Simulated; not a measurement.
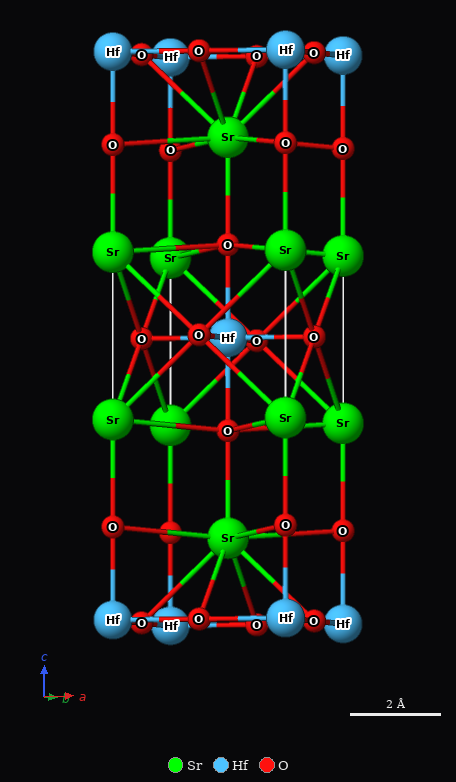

Fig. 1: The input geometry (ball-and-stick view of the cell 2 times as large as that of the calculation, set on its symmetry axes, seen at an oblique angle).

**Sr₂HfO₄: single-point calculation**

The run: single-point calculation of Sr₂HfO₄ (I4/mmm, 7 atoms in the cell). Method and program: DFT LDA, scalar-relativistic, plane waves, PAW, no spin polarisation.

The structure derives from a Materials Project entry.

## The input
```yaml
crystal:
  lattice:
    - [-2.03927323, 2.03927323, 6.37291046]
    - [2.03927323, -2.03927323, 6.37291046]
    - [2.03927323, 2.03927323, -6.37291046]
  atoms:
    - { symbol: Sr, position: [0.64732453, 0.64732453, 0.0] }
    - { symbol: Sr, position: [0.35267547, 0.35267547, 0.0] }
    - { symbol: Hf, position: [0.0, 0.0, 0.0] }
    - { symbol: O, position: [0.5, 0.0, 0.5] }
    - { symbol: O, position: [0.0, 0.5, 0.5] }
    - { symbol: O, position: [0.83630069, 0.83630069, 0.0] }
    - { symbol: O, position: [0.16369931, 0.16369931, 0.0] }
basis:
  ecutwfc: 420
kpoints:
  mp_grid: { grid: [8, 8, 8] }
hamiltonian:
  xc: lda
scf:
  occupations: { method: gaussian, width: 0.05 }
output:
  forces: true
  stress: true
  eigenvalues: true
```

Launched with:
```bash
dft run input.yaml --threads 2 --pin off --max-ram 2560MiB --backend cpu --events-out ev --progress --plain --runs-dir out
```

## The program's output
```
basis.fft_grid_basis auto: the FFT boxes are laid along the combinations [[1, 0, 1], [0, 1, 1], [0, 0, 1]] of the cell's own vectors, 4.079, 4.079 and 6.995 Å long. The dense box has 30×30×48 points. Along the cell's own vectors, as sized, it would have 48×48×48, 2.56 times as many. Of the 16 symmetry operations that the crystal satisfies within crystal.symmetry.tolerance (time reversal apart; of a slab, those that keep its plane) the dense box along the cell's own vectors carries 16, and the one as laid loses 12 of those. basis.fft_grid_basis: typed keeps the cell's own vectors: state it where this run's energies or levels are differenced outside the engine with another run's, or held beside a run that keeps those vectors.
Engine: dft, aarch64-unknown-linux-gnu
Pseudopotentials: kind: paw
Pseudopotential: Sr, paw, valence charge 10, recommended cutoff 420 eV (normal), Sr.paw
Pseudopotential: Hf, paw, valence charge 26, recommended cutoff 420 eV (normal), Hf.paw
Pseudopotential: O, paw, valence charge 6, recommended cutoff 420 eV (normal), O.paw
Functional definition: SPW92
  exchange = slater_x
  correlation = pw_c
Crystal: 7 atoms, lattice volume = 106.010 Å³
Basis set: ecut = 420 eV, 2097 PW (Γ), FFT grids on a1+a3, a2+a3, a3
Bands: 42, of which v1, the nominal top of the filled ones, is band 35 counted from 1 (34 counted from 0)
Symmetry: 16 space group operations
Space group: I4/mmm (ITA 139), of the structure as read, at distance tolerance 4.7e-5 Å
k-points: 59 of 512
Non-local potential: Sr, projectors of the file, l = 0: 3, l = 1: 2, l = 2: 2
Non-local potential: Hf, projectors of the file, l = 0: 3, l = 1: 2, l = 2: 2, l = 3: 3
Non-local potential: O, projectors of the file, l = 0: 2, l = 1: 2, l = 2: 1
PAW form: soft (Blöchl's): semilocal exchange-correlation on the pseudo side does not see the compensation charge
PAW frozen core: Sr, regenerated for the run's functional, and the local potential with it (the file was generated under x = pbe(κ = 0.804, μ = 0.2195149727645171), c = pbe(β = 0.06672455060314922))
PAW frozen core: Hf, regenerated for the run's functional, and the local potential with it (the file was generated under x = pbe(κ = 0.804, μ = 0.2195149727645171), c = pbe(β = 0.06672455060314922))
PAW frozen core: O, regenerated for the run's functional, and the local potential with it (the file was generated under x = pbe(κ = 0.804, μ = 0.2195149727645171), c = pbe(β = 0.06672455060314922))
PAW one-centre angular grid: Sr, 110 points (default); XC on 64 Gauss nodes
PAW one-centre angular grid: Hf, 590 points (default); XC on 64 Gauss nodes
PAW one-centre angular grid: O, 110 points (default); XC on 64 Gauss nodes
Initial density: superposition of atomic densities (neutral atoms: chi_scale 0, normalization atom), corrected by the library's trained network
Initial wavefunctions: pseudopotential atomic-orbital guess
Functional: x = slater, c = lda
SCF iter   1: F=—  HF=-24599.371607 eV  |F-HF|=—  |Δ(HF+E_count)|=         —  Δρ=1.74e-2  dr2=3.18e-1  ethr=1.77e-3  ⟨swp⟩=10.4  Hψ=12116  notcnv=0
preconditioner: auto → Resta (q_TF=auto, 2.546 Å⁻¹)  ε∞=4.2  [insulator: Δε(μ)=3.210 eV  Ē_g=16.227 eV  σ=0.050 eV  W_gap=1.00  n_scr=32 (ndim 8)  ℏωp=28.9 eV  f_vac=0.044  D(μ)=0.00/eV (n_scr^D=0)  ε∞_Penn≈4.2]
SCF iter   2: F=—  HF=-24599.303990 eV  |F-HF|=—  |Δ(HF+E_count)|=   6.76e-2  Δρ=6.26e-3  dr2=1.84e-2  ethr=4.55e-4  ⟨swp⟩=2.8  Hψ=4412  notcnv=0  defer=149
SCF iter   3: F=—  HF=-24599.299397 eV  |F-HF|=—  |Δ(HF+E_count)|=   4.59e-3  Δρ=2.18e-3  dr2=3.32e-3  ethr=2.62e-5  ⟨swp⟩=2.0  Hψ=4179  notcnv=0  defer=90
automatic band count: iteration 3 solves 41 bands in place of 42: the levels show a gap, and the empty bands left out lie too high to hold charge; the band table lists the bands solved (type scf.n_extra_bands for more)
SCF iter   4: F=—  HF=-24599.298645 eV  |F-HF|=—  |Δ(HF+E_count)|=   7.52e-4  Δρ=9.31e-4  dr2=5.90e-4  ethr=4.75e-6  ⟨swp⟩=2.3  Hψ=3420  notcnv=0  defer=90
SCF iter   5: F=—  HF=-24599.298449 eV  |F-HF|=—  |Δ(HF+E_count)|=   1.96e-4  Δρ=1.66e-4  dr2=2.88e-5  ethr=8.42e-7  ⟨swp⟩=2.0  Hψ=4022  notcnv=0  defer=90
SCF iter   6: F=—  HF=-24599.298445 eV  |F-HF|=—  |Δ(HF+E_count)|=   4.10e-6  Δρ=6.36e-5  dr2=3.58e-6  ethr=4.11e-8  ⟨swp⟩=2.8  Hψ=4231  notcnv=0  defer=90
SCF iter   7: F=—  HF=-24599.298445 eV  |F-HF|=—  |Δ(HF+E_count)|=   4.01e-7  Δρ=1.66e-5  dr2=3.59e-7  ethr=5.11e-9  ⟨swp⟩=2.0  Hψ=4039  notcnv=0  defer=90
SCF iter   8: F=-24599.298444 eV  HF=-24599.298444 eV  |F-HF|=8.75e-8  |Δ(HF+E_count)|=   2.29e-7  Δρ=9.33e-6  dr2=7.42e-8  ethr=1.43e-10  ⟨swp⟩=11.6  Hψ=12099  notcnv=0
SCF 1 converged in 8 iterations: F = -24599.298444 eV  dr2 = 7.42e-8
  greatest PAW one-centre occupation: 0.998 electrons in one spin orbital (limit 2), on the Hf atom at site 2 (counted from 0), in its partial waves of l = 3
```

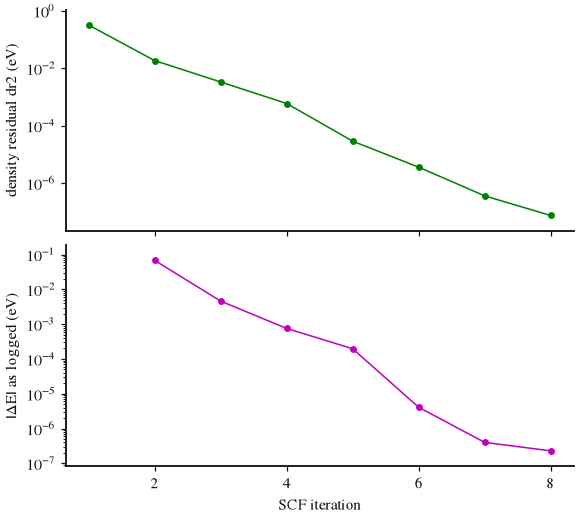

Fig. 2: Convergence of the self-consistent field: density residual dr2 and size of the energy change against the SCF iteration. The residual falls at every step.

```
SCF converged after 8 iterations
Free energy (F): -24599.298444 eV
Harris-Foulkes:  -24599.298444 eV  (|F-HF|=8.75e-8)
Internal energy: -24599.298444 eV  (E = F + TS)
E sigma→0 (E₀):  -24599.298444 eV
Fermi energy:    11.031062 eV
--- Per-component energies (eV) ---
  E_band       = -246.065183
  E_kinetic    = 1612.616104
  E_local      = -10514.657080  (includes V_loc(G=0)·N_el)
  E_nonlocal   = -619.042694
  E_hartree    = 4531.626919
  E_xc         = -933.774714
  E_vxc        = -967.108072  (∫ρ·V_xc dr)
  E_paw        = -12469.430443  (= ΣΔE_a)
  E_vpaw       = 1178.881029  (= ΣTr[D̂ρ^β])
  E_aug_tail   = 0.010054  (compensation charges beyond the density's cutoff)
  E_ewald      = -6210.079789
  E_core_change = 3.433199  (= ΣΔE_core)
  E_smearing   = -0.000000  (= −TS)
  E_closure    = 0.000000  (closes the sum)
  Σ components = -24599.298444   (vs F -24599.298444, Δ=0.00e0)
--- Forces (eV/Å), atoms counted from 1 ---
  atom   1  Sr    -0.00000000    -0.00000000    -0.00726139
  atom   2  Sr     0.00000000     0.00000000     0.00726139
  atom   3  Hf     0.00000000     0.00000000     0.00000000
  atom   4  O      0.00000000     0.00000000     0.00000000
  atom   5  O      0.00000000    -0.00000000    -0.00000000
  atom   6  O      0.00000000     0.00000000    -0.07281760
  atom   7  O     -0.00000000    -0.00000000     0.07281760
  max |Σ_I F_I| component: 1.39e-17 eV/Å
--- Stress (GPa, compression-positive) ---
       -4.486823       0.000000       0.000000
        0.000000      -4.486823      -0.000000
        0.000000      -0.000000      -5.633316
  P = ⅓ Tr σ = -4.8690 GPa (-48.690 kbar)
--- Band table (eV; the first three rows and the last of 59) ---
  k-point 0: bands = ["-50.2484", "-23.3363", "-23.2811", "-19.2018", "-19.2018", "-19.1008", "-7.8704", "-7.0516", "-6.4933", "-6.0087", "-5.3934", "-5.3934", "-5.3048", "-5.3048", "-4.6069", "-4.6067", "-0.1745", "-0.1745", "-0.1208", "-0.1107", "-0.1037", "-0.1037", "-0.0709", "6.8814", "6.8913", "6.9860", "6.9860", "7.5113", "8.0784", "8.0784", "8.4445", "8.4445", "9.0565", "9.0565", "9.1651", "12.8325", "13.0092", "13.6164", "13.6164", "14.2835", "15.1349"]
  k-point 1: bands = ["-50.2482", "-23.3304", "-23.2802", "-19.2278", "-19.2268", "-19.1001", "-7.6906", "-6.9671", "-6.5963", "-6.1346", "-5.4287", "-5.3117", "-5.2753", "-5.1772", "-4.6329", "-4.5415", "-0.1620", "-0.1600", "-0.1166", "-0.1105", "-0.1019", "-0.1014", "-0.0676", "6.4379", "6.5462", "6.9823", "7.0487", "7.1058", "7.8027", "8.1762", "8.2148", "8.3848", "8.5713", "8.8741", "9.1464", "13.4678", "13.4879", "13.7322", "14.0193", "15.0453", "15.5444"]
  k-point 2: bands = ["-50.2476", "-23.3156", "-23.2786", "-19.2896", "-19.2876", "-19.0973", "-7.2399", "-6.7720", "-6.6765", "-6.2511", "-5.5129", "-5.2732", "-5.1835", "-5.0471", "-4.7261", "-4.4644", "-0.1254", "-0.1216", "-0.1103", "-0.1068", "-0.0935", "-0.0911", "-0.0613", "5.6708", "6.1554", "6.3605", "6.4322", "6.6378", "7.1026", "8.0538", "8.1247", "8.4291", "8.5405", "8.7111", "9.0798", "13.8858", "14.4692", "14.9964", "15.1865", "16.2296", "16.3050"]
  k-point 58: bands = ["-50.2484", "-23.3213", "-23.2967", "-19.2018", "-19.2018", "-19.0992", "-7.9290", "-7.0518", "-6.3076", "-6.0792", "-5.4240", "-5.4240", "-5.2721", "-5.2721", "-4.7044", "-4.5788", "-0.1745", "-0.1745", "-0.1207", "-0.1107", "-0.1039", "-0.1039", "-0.0817", "7.0208", "7.0208", "7.0858", "7.1185", "7.5509", "8.1982", "8.1982", "8.2395", "8.2395", "8.5147", "8.9330", "8.9330", "12.8771", "13.4372", "13.9536", "14.4948", "14.4948", "14.9466"]
```

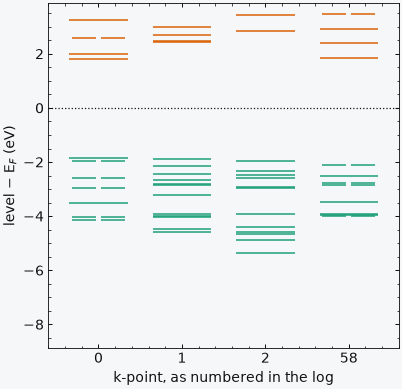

Fig. 3: Kohn–Sham levels near the Fermi level (dotted) at the few k-points that the log prints; levels within 0.02 eV of each other stand side by side. Among these points the highest filled and lowest empty levels are 3.67 eV apart; the gap on the full mesh, 3.60 eV, has an edge at a point that isn't printed.

## Key numbers

```tsv
quantity	value
outcome	converged
space group (tolerance 0.01 Å)	I4/mmm (139)
electrons treated	70
free energy	−24599.2984 eV
Fermi energy	11.031 eV
gap on the k-point mesh	3.60 eV
pressure	−4.87 GPa
largest force (length of the vector)	0.073 eV/Å
hardware	2 threads of an Arm (aarch64) CPU, shared host
wall time	16 s (CPU time 32 s)
peak memory	0.56 GiB
```

Spin–orbit coupling is left out, which matters for Hf.
